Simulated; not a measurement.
**Run report: C2H10Si2, single-point calculation**

System: C2H10Si2, SMILES [SiH3]CC[SiH3].
Method: RHF-CCSD(T), frozen core/def2-TZVPP.

The geometry comes from this level: PBE0-D4/def2-TZVP.

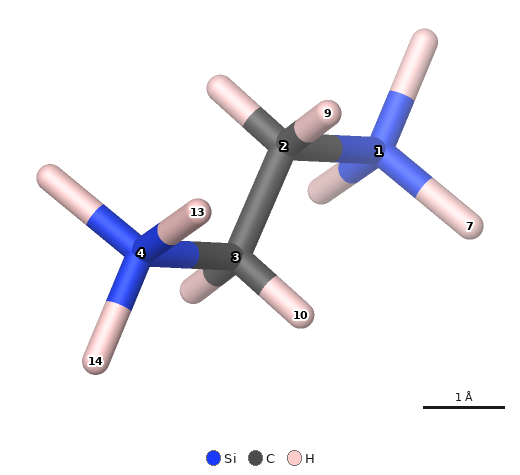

**Figure 1.** The structure (stick view, seen at a tilt; atoms are numbered from 1 in the order of the input).

Input file:
```yaml
crystal:
  periodic: [false, false, false]
  atoms:
    - {symbol: Si, position_ang: [-0.641551, 2.183040, -0.257802]}
    - {symbol: C, position_ang: [-0.131550, 0.551335, 0.519947]}
    - {symbol: C, position_ang: [0.128855, -0.547033, -0.519050]}
    - {symbol: Si, position_ang: [0.626550, -2.182357, 0.259069]}
    - {symbol: H, position_ang: [-1.889057, 1.998458, -1.049395]}
    - {symbol: H, position_ang: [-0.883018, 3.226328, 0.776254]}
    - {symbol: H, position_ang: [0.426127, 2.661987, -1.178443]}
    - {symbol: H, position_ang: [-0.916525, 0.241467, 1.218954]}
    - {symbol: H, position_ang: [0.762007, 0.722616, 1.130627]}
    - {symbol: H, position_ang: [0.918191, -0.239437, -1.214073]}
    - {symbol: H, position_ang: [-0.762583, -0.714131, -1.134045]}
    - {symbol: H, position_ang: [-0.449961, -2.657061, 1.171615]}
    - {symbol: H, position_ang: [1.869710, -2.006206, 1.059336]}
    - {symbol: H, position_ang: [0.869008, -3.225107, -0.775296]}
basis:
  gaussian: {orbitals: def2-TZVPP}
correlation: {method: ccsd_t}
```

Command:
```bash
dft run in.yaml --threads 4 --pin off --events-out ev --progress --plain --max-ram 10444MiB
```

The program's output:
```
Functional definition: HF
  name "HF"
  cite "Fock, Z. Phys. 61, 126 (1930) doi:10.1007/BF01340294"
  parent pbe
  exchange = exact_x
  correlation = 0
1608 factors; integrals over basis functions are off by at most 8.6e-4 eV
mean field evaluation 1: about -17941.5028 eV, gradient 3.2e1 eV
mean field evaluation 2: about -17941.7166 eV, gradient 3.2e1 eV
mean field evaluation 4: about -17945.0139 eV, gradient 4.1e0 eV
mean field evaluation 8: about -17945.0768 eV, gradient 8.4e-2 eV
mean field evaluation 16: about -17944.1971 eV, gradient 1.4e1 eV
mean field -17945.07686821 eV, -659.4694112967 hartree, gradient 1.3e-6 eV, S^2 0.000000; 0 other end points of the search recorded, 0 dependent functions left out
12 core orbitals not correlated: weight in the atoms' cores, before any rotation towards them, 1.000 or more for the frozen orbitals, at most 0.000 for the correlated occupied ones
reference -17945.07686821 eV, -659.4694112967 hartree; 13, 13 occupied and 261, 261 virtual orbitals, 1608 factors
second order -16.75663916 eV of doubles, -0.00000000 eV of singles
cycle   1  -17.98286602 eV  change    -1.2e0 eV  update   9.2e-2
cycle   2  -18.54330511 eV  change   -5.6e-1 eV  update   2.8e-2
cycle   3  -18.59642207 eV  change   -5.3e-2 eV  update   9.4e-3
cycle   4  -18.59185061 eV  change    4.6e-3 eV  update   2.8e-3
cycle   5  -18.59138114 eV  change    4.7e-4 eV  update   9.1e-4
cycle   6  -18.59116822 eV  change    2.1e-4 eV  update   2.8e-4
cycle   7  -18.59114004 eV  change    2.8e-5 eV  update   8.6e-5
cycle   8  -18.59116668 eV  change   -2.7e-5 eV  update   3.1e-5
```

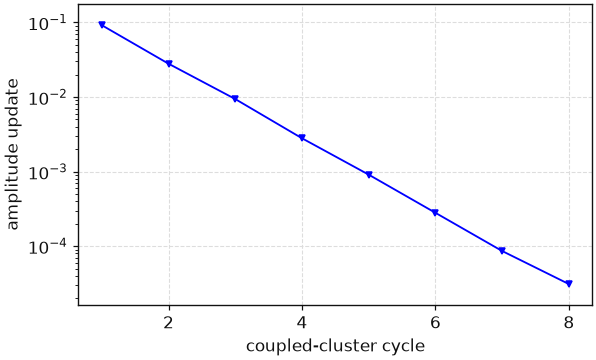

**Figure 2.** Convergence of the coupled-cluster equations: amplitude update against the coupled-cluster cycle. The residual falls at every step.

```
perturbative correction -0.66669463 eV, -0.0245005759 hartree
Total energy: -17964.33472952 eV, -660.1771246464 hartree
```

Key numbers:

| quantity | value |
| --- | --- |
| outcome | converged |
| total energy | −17964.3347 eV |
| mean-field energy | −17945.0769 eV |
| CCSD correlation | −18.5912 eV |
| (T) correction | −0.6667 eV |
| T1 diagnostic | 0.011 |
| SCF solution under orbital rotations | stable |
| hardware | 4 threads of AMD EPYC, 23 GiB of memory available, shared host |
| wall time | 2 min (CPU time 7.8 min) |
| peak memory | 8.1 GiB |
